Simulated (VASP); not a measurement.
**MgO: density, localisation and related maps**

```
Mg O
1.0
     2.13515    0.00000   -2.13515
     0.00000    4.27030    0.00000
     2.13515    0.00000    2.13515
Mg O
2 2
Direct
  0.00000 0.00000 0.00000
  0.50000 0.50000 0.50000
  0.50000 0.00000 0.45316
  0.00000 0.50000 0.95316
```

Space group Imm2; changed on purpose from its base cell (atom 2 (O) moved by (-0.100, -0.100) A along x and z); not relaxed (largest force 0.7 eV/Å); computed pressure about −6 GPa in this cell.

Computed with VASP, Kohn-Sham DFT of a periodic cell, r2SCAN, VASP PAW PBE potentials, recommended.

In a PAW calculation such maps are meaningful between the atoms, not at the nuclei.

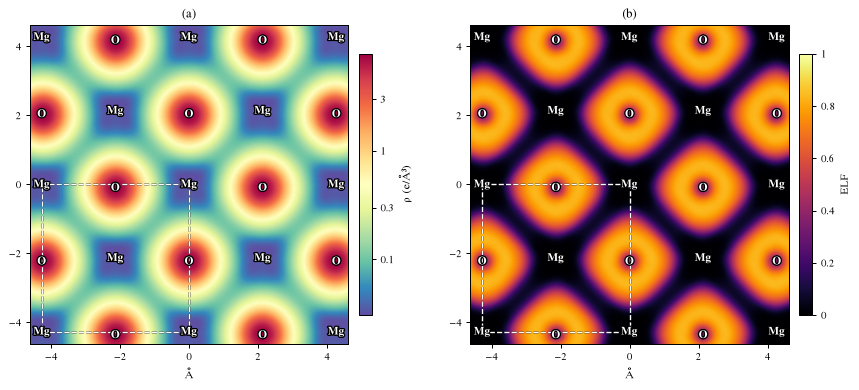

Figure 1. (a) valence electron density; (b) electron localisation function on the (101̄) plane of the conventional cell.

What does the map show?

Answer. The section cuts through Mg and O sites. Mg–O (2.04 Å): the density is about 0.36 e/Å³ at the midpoint; the ELF peaks at about 0.85 in the valence shell of O, 0.7 Å from its nucleus, and falls to about 0.35 next to Mg: an ionic contact with no shared pair. Mg–O (2.14 Å): the density is about 0.3 e/Å³ at the midpoint; the ELF peaks at about 0.85 in the valence shell of O, 0.7 Å from its nucleus, and falls to about 0.25 next to Mg: a closed-shell, largely ionic contact. Mg–O (2.24 Å): ρ is about 0.25 e/Å³ halfway; the ELF peaks at about 0.85 in the valence shell of O, 0.7 Å from its nucleus, and falls to about 0.15 next to Mg; a closed-shell, largely ionic contact. Between the atoms the lowest density in this plane is 0.09 e/Å³.

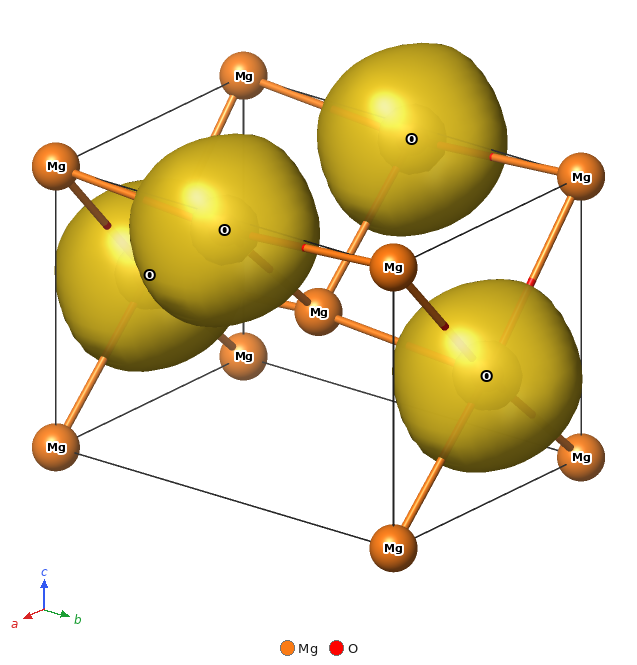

Figure 2. Isosurface of the ELF at 0.7 (yellow), seen at an oblique angle. Core shells and regions of very low density are left out. Sticks mark near contacts.

What do the ELF domains correspond to?

Answer. The surface consists of two regions wrapped around O (the valence shell of each), counted in one cell of 4 atoms. Any copies at cell faces, edges or corners count once.

Does the calculation give a band gap?

Answer. It is gapped, with a Kohn–Sham gap of 5.2 eV on the k-point mesh (the band edges may lie off the mesh, which would make the gap smaller).

Time and hardware: the r2SCAN single point behind this (2 atoms in its input) took 44 s of wall time on one MPI rank of Intel Xeon 6975P-C (Granite Rapids). Command: `mpirun -np 1 vasp_std > vasp.out`. The host was shared with other jobs.
